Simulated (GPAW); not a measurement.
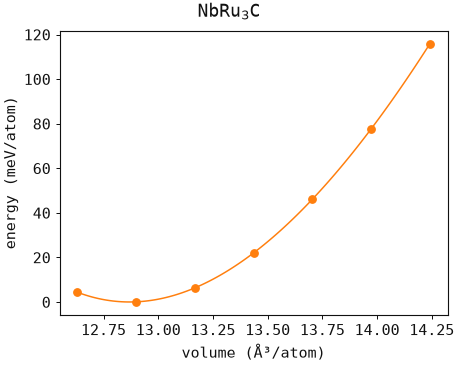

Energy against volume for NbRu₃C, space group Pm-3m (No. 221).

A third-order Birch–Murnaghan fit gives V0 = 12.87 Å³/atom, B0 = 306 GPa and B′ = 4.6. The energy is 4 meV/atom at volume 12.63 Å³/atom and 116 meV/atom at 14.24 Å³/atom; the lowest computed point is at volume 12.90 Å³/atom (0 meV/atom).

Method: PAW DFT in plane waves, on a grid or in atomic orbitals, no spin polarisation; energies at scaled volumes of the given cell, shape and fractions fixed, counted from the fit's minimum, third-order Birch-Murnaghan fit (GPAW 26.7.0). Level: PBEsol.

| setting | value |
| --- | --- |
| k mesh | 7×7×7 |
| occupations | Fermi–Dirac |
| smearing width | 0.05 eV |
| potentials | PAW data sets made by gpaw setup for the functional |
| wave cutoff | 800 eV |
| program settings | basis pw |

Structure:
```xyz
5
Lattice="4.0651 0.0000 0.0000 0.0000 4.0651 0.0000 0.0000 0.0000 4.0651" Properties=species:S:1:pos:R:3 pbc="T T T"
Ru    2.0326    2.0326    0.0000
Ru    2.0326    0.0000    2.0326
Ru    0.0000    2.0326    2.0326
Nb    0.0000    0.0000    0.0000
C     2.0326    2.0326    2.0326
```

Cost: the PBEsol equation of state behind this (5 atoms in its input) took 8.7 min on one thread of Arm Neoverse V2. The host was shared with other jobs, which can slow a run.
